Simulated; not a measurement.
**Pd: levels of theory**

Aim: for Pd, compare levels of theory.

Method: DFT PBE, scalar-relativistic, plane waves, PAW, and further levels as typed in the inputs.

**The experiment to reproduce.**

“Dislocation healing during hydrogen absorption and desorption in palladium”, 2022, arxiv:2204.14071 quotes, for a bulk crystal of Pd at 293.15 K: lattice constant a 3.8902 ± 0.0006 Å.

How close the calculation comes is told below.

## (1) The system as given

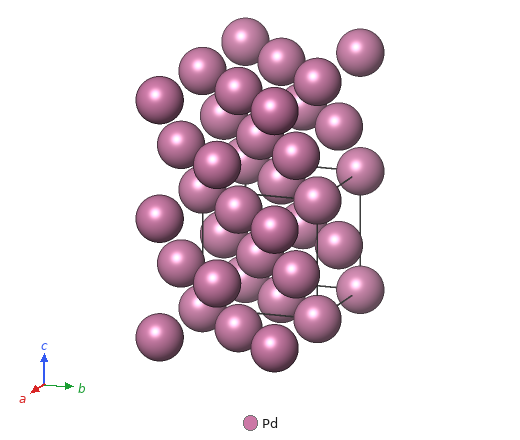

The starting structure, seen slightly off an axis (palladium pink). 2×1×2 cells are drawn. Atoms on the faces are drawn again on the opposite ones. The cell drawn here is the conventional one.

Structure file:

```xyz
1
Lattice="0.0000 1.9450 1.9450 1.9450 0.0000 1.9450 1.9450 1.9450 0.0000" Properties=species:S:1:pos:R:3 pbc="T T T"
Pd    0.0000    0.0000    0.0000
```

## (2) Relaxing cell and atoms: Pd, no spin

File input.yaml:

```yaml
crystal:
  lattice:
    - [0.0, 1.945, 1.945]
    - [1.945, 0.0, 1.945]
    - [1.945, 1.945, 0.0]
  atoms:
    - { symbol: Pd, position: [0.0, 0.0, 0.0] }
scf:
  occupations: { method: gaussian, width: 0.1 }
output:
  forces: true
  stress: true
kpoints:
  mp_grid: { grid: [20, 20, 20] }
hamiltonian:
  xc: pbe
relax:
  f_tol: 0.003
  cell: { stress_tol: 0.02 }
```

The run is started by

```
dft run input.yaml --threads 2 --pin off --max-ram 4096MiB --backend cpu --events-out ev --progress --plain --runs-dir out
```

What it wrote:

```text
Warning: RAYON_NUM_THREADS=2 ignored (pool sized by the plan → 2); use --threads N
Engine: dft, x86_64-unknown-linux-gnu
Pseudopotentials: kind: paw
Pseudopotential: Pd, paw, valence charge 18, recommended cutoff 420 eV (normal), Pd.paw
Functional definition: PBE
  parameter kappa = 0.804
  parameter beta = 0.06672455060314922
  exchange = pbe_x(kappa = kappa, mu = beta*pi^2/3)
  correlation = pbe_c(beta = beta)
Crystal: 1 atoms, lattice volume = 14.716 Å³
Basis set: ecut = 420 eV, 283 PW (Γ), exchange–correlation on 40×40×40 points (8 copies of the dense FFT grid, shifted against one another)
Bands: 13, of which v1, the nominal top of the filled ones, is band 9 counted from 1 (8 counted from 0)
Symmetry: 48 space group operations
Space group: Fm-3m (ITA 225), of the structure as read, at distance tolerance 2.5e-5 Å
k-points: 256 of 8000
Non-local potential: Pd, projectors of the file, l = 0: 2, l = 1: 2, l = 2: 2, l = 3: 1
PAW form: soft (Blöchl's): semilocal exchange-correlation on the pseudo side does not see the compensation charge
PAW one-centre angular grid: Pd, 590 points (default); XC on 64 Gauss nodes
Initial density: superposition of atomic densities (neutral atoms: chi_scale 0, normalization atom), corrected by the library's trained network
Initial wavefunctions: pseudopotential atomic-orbital guess
Functional: x = pbe(κ = 0.804, μ = 0.2195149727645171), c = pbe(β = 0.06672455060314922)
SCF iter   1: F=—  HF=-6972.839753 eV  |F-HF|=—  |Δ(HF+E_count)|=         —  Δρ=4.28e-3  dr2=1.16e-3  ethr=1.77e-3  ⟨swp⟩=5.0  Hψ=19258  notcnv=0
preconditioner: auto → none  [metal: Δε(μ)=0.003 eV  Ē_g=14.292 eV  σ=0.100 eV  W_gap=0.02  n_scr=8 (ndim 8)  ℏωp=30.6 eV  f_vac=0.000  D(μ)=2.57/eV (n_scr^D=58)  sad-step TF]
SCF iter   2: F=—  HF=-6972.839583 eV  |F-HF|=—  |Δ(HF+E_count)|=   1.71e-4  Δρ=2.05e-3  dr2=1.60e-4  ethr=6.43e-6  ⟨swp⟩=1.1  Hψ=5426  notcnv=0
SCF iter   3: F=—  HF=-6972.839673 eV  |F-HF|=—  |Δ(HF+E_count)|=   9.02e-5  Δρ=5.38e-4  dr2=2.74e-5  ethr=8.88e-7  ⟨swp⟩=1.0  Hψ=3328  notcnv=0
SCF iter   4: F=—  HF=-6972.839672 eV  |F-HF|=—  |Δ(HF+E_count)|=   1.10e-6  Δρ=7.48e-5  dr2=2.81e-7  ethr=1.52e-7  ⟨swp⟩=2.1  Hψ=4415  notcnv=0
iter 5 did not close the SCF: its close was put off for the readings that it lacked (scf_convergence_deferred on its scf_iter line)
SCF iter   5: F=-6972.839672 eV  HF=-6972.839672 eV  |F-HF|=4.84e-9  |Δ(HF+E_count)|=   2.23e-7  Δρ=1.43e-5  dr2=1.31e-8  ethr=1.56e-9  ⟨swp⟩=2.8  Hψ=6074  notcnv=0
SCF iter   6: F=-6972.839672 eV  HF=-6972.839672 eV  |F-HF|=3.38e-10  |Δ(HF+E_count)|=   2.68e-9  Δρ=3.34e-6  dr2=8.13e-10  ethr=7.28e-11  ⟨swp⟩=2.0  Hψ=9912  notcnv=0
SCF 1 converged in 6 iterations: F = -6972.839672 eV  dr2 = 8.13e-10
relax step   1: F+E_penalty+E_count = -6972.83967221 eV  Δ(F+E_penalty+E_count) = +0.000e0 eV  max|allowed force component| = 0.000e0 eV/Å  Δτ_max = 0.0000 Å  P = +7.516 GPa  Ω = 14.716 Å³  (6 SCF iters, dr2 threshold 1.00e-7 eV, accepted)
Crystal: 1 atoms, lattice volume = 15.714 Å³
Basis set: ecut = 420 eV, 331 PW (Γ), exchange–correlation on 40×40×40 points (8 copies of the dense FFT grid, shifted against one another)
Initial density: handed on by an earlier stage of this run
Initial wavefunctions: those handed on with the density
iter 1 solved again at ethr=3.82e-5 eV; its pass at ethr=3.10e-3 eV (dr2=6.88e-3 eV) is discarded
SCF iter   1: F=—  HF=-6972.849125 eV  |F-HF|=—  |Δ(HF+E_count)|=         —  Δρ=6.80e-3  dr2=6.96e-3  ethr=3.82e-5  ⟨swp⟩=1.0  Hψ=24541  notcnv=0
preconditioner: auto → none  [metal: Δε(μ)=0.008 eV  Ē_g=13.642 eV  σ=0.100 eV  W_gap=0.04  n_scr=8 (ndim 8)  ℏωp=29.6 eV  f_vac=0.000  D(μ)=2.92/eV (n_scr^D=58)]
SCF iter   2: F=—  HF=-6972.848169 eV  |F-HF|=—  |Δ(HF+E_count)|=   9.56e-4  Δρ=4.46e-3  dr2=1.59e-3  ethr=3.82e-5  ⟨swp⟩=2.0  Hψ=4556  notcnv=0
SCF iter   3: F=—  HF=-6972.847800 eV  |F-HF|=—  |Δ(HF+E_count)|=   3.69e-4  Δρ=1.63e-3  dr2=2.18e-4  ethr=8.83e-6  ⟨swp⟩=2.2  Hψ=4751  notcnv=0
SCF iter   4: F=—  HF=-6972.847797 eV  |F-HF|=—  |Δ(HF+E_count)|=   2.11e-6  Δρ=3.11e-4  dr2=7.53e-6  ethr=1.21e-6  ⟨swp⟩=1.0  Hψ=3328  notcnv=0
SCF iter   5: F=—  HF=-6972.847795 eV  |F-HF|=—  |Δ(HF+E_count)|=   2.53e-6  Δρ=3.17e-5  dr2=5.62e-8  ethr=5.56e-10  ⟨swp⟩=2.2  Hψ=12369  notcnv=0
SCF iter   6: F=-6972.847795 eV  HF=-6972.847795 eV  |F-HF|=2.82e-11  |Δ(HF+E_count)|=   2.65e-8  Δρ=1.89e-6  dr2=3.56e-10  ethr=3.12e-10  ⟨swp⟩=2.0  Hψ=10959  notcnv=0
SCF 2 converged in 6 iterations: F = -6972.847795 eV  dr2 = 3.56e-10
relax step   2: F+E_penalty+E_count = -6972.84779499 eV  Δ(F+E_penalty+E_count) = -8.123e-3 eV  max|allowed force component| = 0.000e0 eV/Å  Δτ_max = 0.0000 Å  P = -3.969 GPa  Ω = 15.714 Å³  energy of the carried Pulay correction = -4.123e-4 eV  (6 SCF iters, dr2 threshold 1.00e-7 eV, accepted)
Crystal: 1 atoms, lattice volume = 15.354 Å³
Basis set: ecut = 420 eV, 307 PW (Γ), exchange–correlation on 40×40×40 points (8 copies of the dense FFT grid, shifted against one another)
iter 1 solved again at ethr=5.54e-6 eV; its pass at ethr=3.10e-3 eV (dr2=9.97e-4 eV) is discarded
SCF iter   1: F=—  HF=-6972.853101 eV  |F-HF|=—  |Δ(HF+E_count)|=         —  Δρ=2.47e-3  dr2=8.99e-4  ethr=5.54e-6  ⟨swp⟩=1.4  Hψ=22433  notcnv=0
preconditioner: auto → none  [metal: Δε(μ)=0.005 eV  Ē_g=13.839 eV  σ=0.100 eV  W_gap=0.03  n_scr=8 (ndim 8)  ℏωp=30.0 eV  f_vac=0.000  D(μ)=2.76/eV (n_scr^D=58)]
SCF iter   2: F=—  HF=-6972.852965 eV  |F-HF|=—  |Δ(HF+E_count)|=   1.36e-4  Δρ=1.56e-3  dr2=1.90e-4  ethr=4.99e-6  ⟨swp⟩=2.0  Hψ=4554  notcnv=0
SCF iter   3: F=—  HF=-6972.852913 eV  |F-HF|=—  |Δ(HF+E_count)|=   5.16e-5  Δρ=5.73e-4  dr2=2.50e-5  ethr=1.05e-6  ⟨swp⟩=2.2  Hψ=4763  notcnv=0
SCF iter   4: F=—  HF=-6972.852918 eV  |F-HF|=—  |Δ(HF+E_count)|=   4.55e-6  Δρ=9.81e-5  dr2=6.77e-7  ethr=1.39e-7  ⟨swp⟩=1.0  Hψ=3328  notcnv=0
SCF iter   5: F=-6972.852918 eV  HF=-6972.852918 eV  |F-HF|=1.98e-9  |Δ(HF+E_count)|=   1.35e-7  Δρ=9.69e-6  dr2=4.97e-9  ethr=5.56e-10  ⟨swp⟩=4.0  Hψ=9951  notcnv=0
SCF 3 converged in 5 iterations: F = -6972.852918 eV  dr2 = 4.97e-9
relax step   3: F+E_penalty+E_count = -6972.85291797 eV  Δ(F+E_penalty+E_count) = -5.123e-3 eV  max|allowed force component| = 0.000e0 eV/Å  Δτ_max = 0.0000 Å  P = -0.374 GPa  Ω = 15.354 Å³  energy of the carried Pulay correction = -2.668e-4 eV  (5 SCF iters, dr2 threshold 1.00e-7 eV, accepted)
Crystal: 1 atoms, lattice volume = 15.319 Å³
iter 1 solved again at ethr=3.87e-8 eV; its pass at ethr=3.10e-3 eV (dr2=6.96e-6 eV) is discarded
SCF iter   1: F=—  HF=-6972.852974 eV  |F-HF|=—  |Δ(HF+E_count)|=         —  Δρ=2.43e-4  dr2=8.39e-6  ethr=3.87e-8  ⟨swp⟩=2.1  Hψ=21484  notcnv=0
preconditioner: auto → none  [metal: Δε(μ)=0.005 eV  Ē_g=13.871 eV  σ=0.100 eV  W_gap=0.03  n_scr=8 (ndim 8)  ℏωp=30.0 eV  f_vac=0.000  D(μ)=2.76/eV (n_scr^D=58)]
SCF iter   2: F=—  HF=-6972.852973 eV  |F-HF|=—  |Δ(HF+E_count)|=   8.40e-7  Δρ=1.54e-4  dr2=1.76e-6  ethr=3.87e-8  ⟨swp⟩=2.0  Hψ=4575  notcnv=0
SCF iter   3: F=—  HF=-6972.852973 eV  |F-HF|=—  |Δ(HF+E_count)|=   4.05e-7  Δρ=5.76e-5  dr2=2.60e-7  ethr=9.78e-9  ⟨swp⟩=2.3  Hψ=4885  notcnv=0
SCF iter   4: F=-6972.852973 eV  HF=-6972.852973 eV  |F-HF|=7.19e-10  |Δ(HF+E_count)|=   1.95e-9  Δρ=1.21e-5  dr2=1.08e-8  ethr=5.56e-10  ⟨swp⟩=3.1  Hψ=9069  notcnv=0
SCF 4 converged in 4 iterations: F = -6972.852973 eV  dr2 = 1.08e-8
relax step   4: F+E_penalty+E_count = -6972.85297261 eV  Δ(F+E_penalty+E_count) = -5.464e-5 eV  max|allowed force component| = 0.000e0 eV/Å  Δτ_max = 0.0000 Å  P = +0.004 GPa  Ω = 15.319 Å³  energy of the carried Pulay correction = -2.525e-4 eV  (4 SCF iters, dr2 threshold 1.00e-7 eV, accepted)
Initial wavefunctions: pseudopotential atomic-orbital guess (no wavefunctions were taken with the density)
iter 1 solved again at ethr=1.56e-8 eV; its pass at ethr=3.10e-3 eV (dr2=2.81e-6 eV) is discarded
SCF iter   1: F=—  HF=-6972.853097 eV  |F-HF|=—  |Δ(HF+E_count)|=         —  Δρ=4.15e-4  dr2=6.83e-7  ethr=1.56e-8  ⟨swp⟩=2.5  Hψ=27120  notcnv=0
preconditioner: auto → none  [metal: Δε(μ)=0.005 eV  Ē_g=13.872 eV  σ=0.100 eV  W_gap=0.03  n_scr=8 (ndim 8)  ℏωp=30.0 eV  f_vac=0.000  D(μ)=2.76/eV (n_scr^D=58)]
SCF iter   2: F=—  HF=-6972.853155 eV  |F-HF|=—  |Δ(HF+E_count)|=   5.78e-5  Δρ=2.07e-4  dr2=1.76e-7  ethr=3.80e-9  ⟨swp⟩=2.0  Hψ=4875  notcnv=0
SCF iter   3: F=—  HF=-6972.853174 eV  |F-HF|=—  |Δ(HF+E_count)|=   1.95e-5  Δρ=3.33e-5  dr2=1.12e-7  ethr=9.78e-10  ⟨swp⟩=2.0  Hψ=4419  notcnv=0
SCF iter   4: F=—  HF=-6972.853174 eV  |F-HF|=—  |Δ(HF+E_count)|=   1.21e-7  Δρ=6.25e-6  dr2=6.13e-10  ethr=6.20e-10  ⟨swp⟩=2.1  Hψ=4540  notcnv=0
SCF iter   5: F=—  HF=-6972.853174 eV  |F-HF|=—  |Δ(HF+E_count)|=   1.42e-8  Δρ=3.16e-7  dr2=1.40e-11  ethr=3.41e-12  ⟨swp⟩=2.7  Hψ=6127  notcnv=0
SCF iter   6: F=-6972.853174 eV  HF=-6972.853174 eV  |F-HF|=1.82e-12  |Δ(HF+E_count)|=  9.09e-13  Δρ=5.52e-8  dr2=4.09e-14  ethr=1.00e-12  ⟨swp⟩=4.7  Hψ=11526  notcnv=0
SCF 5 converged in 6 iterations: F = -6972.853174 eV  dr2 = 4.09e-14
relax step   5: F+E_penalty+E_count = -6972.85317423 eV  Δ(F+E_penalty+E_count) = -2.016e-4 eV  max|allowed force component| = 0.000e0 eV/Å  Δτ_max = 0.0000 Å  P = -0.021 GPa  Ω = 15.319 Å³  stress off target by 2.12e-2 GPa  SCF on the basis re-selected at this cell (its energy is not comparable with the rows above)  (6 SCF iters)
basis re-selected at this cell: Δ(F+E_penalty+E_count) = -2.016e-4 eV, ΔP = -0.025 GPa vs the last step (what re-selecting the basis moved, of the pressure what is left beyond the Pulay correction that the steps carried, after the strain that the cell walked since its last selection, with what the two solves' SCF thresholds leave and, on support functions, any second-order correction that the steps lacked; it is no measure of the basis error at this ecutwfc). This SCF's stress stands 2.12e-2 GPa from its target on what of the cell is left free (relax.cell.stress_tol is 2.00e-2 GPa) and its largest allowed force component is 0.00e0 eV/Å (relax.f_tol is 3.00e-3 eV/Å): not within both, so this SCF does not close the relaxation
Crystal: 1 atoms, lattice volume = 15.317 Å³
iter 1 solved again at ethr=1.15e-10 eV; its pass at ethr=3.10e-3 eV (dr2=2.07e-8 eV) is discarded
SCF iter   1: F=—  HF=-6972.853175 eV  |F-HF|=—  |Δ(HF+E_count)|=         —  Δρ=1.33e-5  dr2=2.56e-8  ethr=1.15e-10  ⟨swp⟩=2.1  Hψ=21522  notcnv=0
preconditioner: auto → none  [metal: Δε(μ)=0.005 eV  Ē_g=13.873 eV  σ=0.100 eV  W_gap=0.03  n_scr=8 (ndim 8)  ℏωp=30.0 eV  f_vac=0.000  D(μ)=2.76/eV (n_scr^D=58)]
SCF iter   2: F=—  HF=-6972.853175 eV  |F-HF|=—  |Δ(HF+E_count)|=   3.46e-7  Δρ=8.43e-6  dr2=5.42e-9  ethr=1.15e-10  ⟨swp⟩=2.0  Hψ=4580  notcnv=0
SCF iter   3: F=-6972.853175 eV  HF=-6972.853175 eV  |F-HF|=6.18e-11  |Δ(HF+E_count)|=   1.28e-9  Δρ=3.11e-6  dr2=7.47e-10  ethr=6.23e-12  ⟨swp⟩=2.7  Hψ=11837  notcnv=0
SCF 6 converged in 3 iterations: F = -6972.853175 eV  dr2 = 7.47e-10
relax step   6: F+E_penalty+E_count = -6972.85317514 eV  Δ(F+E_penalty+E_count) = -9.061e-7 eV  max|allowed force component| = 0.000e0 eV/Å  Δτ_max = 0.0000 Å  P = +0.000 GPa  Ω = 15.317 Å³  energy of the carried Pulay correction = +7.781e-7 eV  (3 SCF iters, dr2 threshold 1.12e-9 eV, accepted)
iter 1 solved again at ethr=9.51e-9 eV; its pass at ethr=3.10e-3 eV (dr2=1.71e-6 eV) is discarded
SCF iter   1: F=—  HF=-6972.853174 eV  |F-HF|=—  |Δ(HF+E_count)|=         —  Δρ=3.35e-6  dr2=8.08e-10  ethr=9.51e-9  ⟨swp⟩=2.6  Hψ=27313  notcnv=0
SCF iter   2: F=—  HF=-6972.853174 eV  |F-HF|=—  |Δ(HF+E_count)|=   3.51e-7  Δρ=1.62e-6  dr2=1.40e-10  ethr=4.49e-12  ⟨swp⟩=2.1  Hψ=5519  notcnv=0
SCF iter   3: F=—  HF=-6972.853174 eV  |F-HF|=—  |Δ(HF+E_count)|=  2.00e-11  Δρ=6.74e-7  dr2=7.25e-11  ethr=1.00e-12  ⟨swp⟩=2.4  Hψ=5352  notcnv=0
SCF iter   4: F=-6972.853174 eV  HF=-6972.853174 eV  |F-HF|=9.09e-13  |Δ(HF+E_count)|=  1.46e-11  Δρ=7.67e-8  dr2=2.55e-13  ethr=1.00e-12  ⟨swp⟩=3.9  Hψ=13589  notcnv=0
SCF 7 converged in 4 iterations: F = -6972.853174 eV  dr2 = 2.55e-13
relax step   7: F+E_penalty+E_count = -6972.85317393 eV  Δ(F+E_penalty+E_count) = +1.210e-6 eV  max|allowed force component| = 0.000e0 eV/Å  Δτ_max = 0.0000 Å  P = +0.000 GPa  Ω = 15.317 Å³  stress off target by 1.78e-4 GPa  SCF on the basis re-selected at this cell (its energy is not comparable with the rows above)  (4 SCF iters)
basis re-selected at this cell: Δ(F+E_penalty+E_count) = +1.210e-6 eV, ΔP = +0.000 GPa vs the last step (what re-selecting the basis moved, of the pressure what is left beyond the Pulay correction that the steps carried, after the strain that the cell walked since its last selection, with what the two solves' SCF thresholds leave and, on support functions, any second-order correction that the steps lacked; it is no measure of the basis error at this ecutwfc). This SCF's stress stands 1.78e-4 GPa from its target on what of the cell is left free (relax.cell.stress_tol is 2.00e-2 GPa) and its largest allowed force component is 0.00e0 eV/Å (relax.f_tol is 3.00e-3 eV/Å): within both
SCF converged after 4 iterations
Free energy (F): -6972.853174 eV
Harris-Foulkes:  -6972.853174 eV  (|F-HF|=9.09e-13)
Internal energy: -6972.839361 eV  (E = F + TS)
E sigma→0 (E₀):  -6972.846268 eV
Entropy (-TS):   -0.013813 eV (-13.813 meV/atom)
Fermi energy:    18.815088 eV
--- Per-component energies (eV) ---
  E_band       = -151.884417
  E_kinetic    = 513.094387
  E_local      = -1801.477837  (includes V_loc(G=0)·N_el)
  E_nonlocal   = 217.174829
  E_hartree    = 730.000521
  E_xc         = -168.479443
  E_vxc        = -211.358303  (∫ρ·V_xc dr)
  E_paw        = -3750.172236  (= ΣΔE_a)
  E_vpaw       = -329.318720  (= ΣTr[D̂ρ^β])
  E_aug_tail   = 0.000199  (compensation charges beyond the density's cutoff)
  E_ewald      = -2712.979781
  E_smearing   = -0.013813  (= −TS)
  E_closure    = 0.000000  (closes the sum)
  Σ components = -6972.853174   (vs F -6972.853174, Δ=0.00e0)
--- Forces (eV/Å), atoms counted from 1 ---
  atom   1  Pd    -0.00000000    -0.00000000    -0.00000000
  max |Σ_I F_I| component: 4.93e-32 eV/Å
--- Stress (GPa, compression-positive) ---
        0.000178      -0.000000      -0.000000
       -0.000000       0.000178      -0.000000
       -0.000000       0.000000       0.000178
  P = ⅓ Tr σ = 0.0002 GPa (0.002 kbar)
--- Relaxed structure (5 steps of the walk, 5 accepted, 2 SCFs on fresh bases) ---
  F+E_penalty+E_count = -6972.85317393 eV   max|allowed force component| = 0.000e0 eV/Å   (the final SCF, on the basis selected at the relaxed cell)
  cell:  # Å, volume = 15.3172 Å³
    - [-2.18245099509904e-34, 1.9711357602042203, 1.9711357602042203]
    - [1.9711357602042203, -4.093216200104005e-34, 1.9711357602042203]
    - [1.9711357602042203, 1.9711357602042203, -1.2738430082238975e-34]
  atoms:
    - { symbol: Pd, position: [0.0, 0.0, 0.0] }
```

Wall time 6.1 s (2 threads of Intel Xeon Platinum 8488C (Sapphire Rapids), shared host); peak memory 0.47 GiB.

Step by step:

```
step  energy from step 1 (eV/cell)  largest force component (eV/Å)  pressure (GPa)  volume (Å³)
   1                        0.0000                          0.0000            7.52        14.72
   2                       -0.0081                          0.0000           -3.97        15.71
   3                       -0.0132                          0.0000           -0.37        15.35
   4                       -0.0133                          0.0000            0.00        15.32
   5                       -0.0135                          0.0000           -0.02        15.32
   6                       -0.0135                          0.0000            0.00        15.32
   7                       -0.0135                          0.0000            0.00        15.32
```

Step 1 is the start. Steps 5, 7 each repeat the geometry before them on a plane-wave basis chosen anew, so the energy can jump there without any move.

Lengths and angles in the start's conventional setting:

|  | before | after | change |
| --- | --- | --- | --- |
| a (Å) | 3.890 | 3.942 | +1.3 % |
| b (Å) | 3.890 | 3.942 | +1.3 % |
| c (Å) | 3.890 | 3.942 | +1.3 % |
| volume (Å³/atom) | 14.72 | 15.32 | +4.1 % |
| shortest distance (Å) | 2.751 | 2.788 | +1.3 % |
| space group (0.01 Å) | Fm-3m | Fm-3m | same |

Forces and stress were held to the start's 48 operations: a distortion of lower symmetry was not tested.

[end of part 1 of 3]
